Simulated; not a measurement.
System: GdIn3, space group Pm-3m.

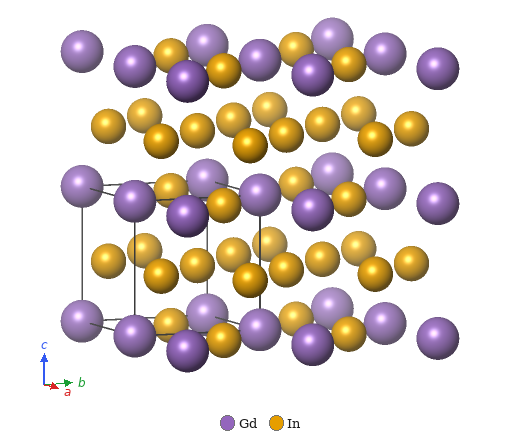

The structure (gadolinium purple, indium orange). 2×2×2 cells are drawn. Some periodic images of atoms are drawn too.

The structure is cubic, space group Pm-3m (No. 221). The conventional cell has a = 4.639 Å, b = 4.639 Å, c = 4.639 Å, α = 90.00°, β = 90.00°, γ = 90.00°. Gd has 12 In at 3.28 Å nearest. In has 4 Gd at 3.28 Å and 8 In at 3.28 Å nearest. Farther neighbours are not listed.

```xyz
4
Lattice="4.6393 0.0000 0.0000 0.0000 4.6393 0.0000 0.0000 0.0000 4.6393" Properties=species:S:1:pos:R:3 pbc="T T T"
Gd    0.0000    0.0000    0.0000
In    2.3197    0.0000    2.3197
In    0.0000    2.3197    2.3197
In    2.3197    2.3197    0.0000
```

Computed with an electronic-structure code: PBEsol with U = 6 eV on Gd f; plane-wave spin-polarised DFT, collinear, default PAW files, self-consistent single point. Run with cutoff 420 eV, 10×10×10 k-mesh, Fermi-Dirac occupations, smearing width 0.15 eV, initial order ferro +, supercell matrix ([1, 0, 0], [0, 1, 0], [0, 0, 1]), starting moments 7 0 0 0 μB. The run is spin-polarised. Functional: PBEsol with U = 6 eV on Gd f. The cell is a computed entry of a database, at its computed volume; whether it is the phase that this substance takes at low temperature was not checked, so the results belong to this structure alone. The 4f shell is half filled, so it carries no orbital moment to first order.

Predict the site moment.

By Hund's rule a half-filled 4f shell holds seven parallel spins, so Gd carries about 7 μB. The site moments add up to 7.09 μB, near the cell's 7.16 μB; the rest lies between the atoms. Symmetry leaves 2 kinds of site among the 4 atoms, and equivalent atoms carry values of equal size. Of the site moment by atom, the largest in size is 7.13 μB, on Gd1.

Site moment by atom:

```
atom  site moment (μB)
 Gd1              7.13
 In2             -0.01
 In3             -0.01
 In4             -0.01
```

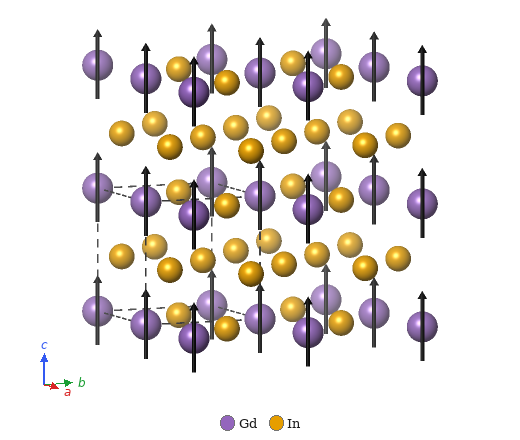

Site moment as arrows, the longest 7.13 μB. Up and down stand for the sign. Arrows give size and sign along the axis of quantisation, drawn up and down the page. 2×2×2 cells are drawn.

Cost of the run (SCF, PBEsol+U, spin-polarised, GdIn3, 4 atoms, k-mesh 10×10×10, cutoff 420 eV): 20 s of wall time on 4 threads of Arm Neoverse N1, shared host.

[Logs and program files are shortened in this print: banners, set-up blocks, solver, clock and traceback lines can be left out without a mark of their own.]

[Logs are printed without paths, hosts, clocks, repeated set-up lines and the standing remarks that a program may print on its own settings, such as how far it seeks lower states.]

[Hosts, paths, dates, database ids (printed as entryN), source tags and the programs' standing remarks are cut or masked in the printed files.]

[Where a cell is said to come from a database of computed structures, the database is the Materials Project.]
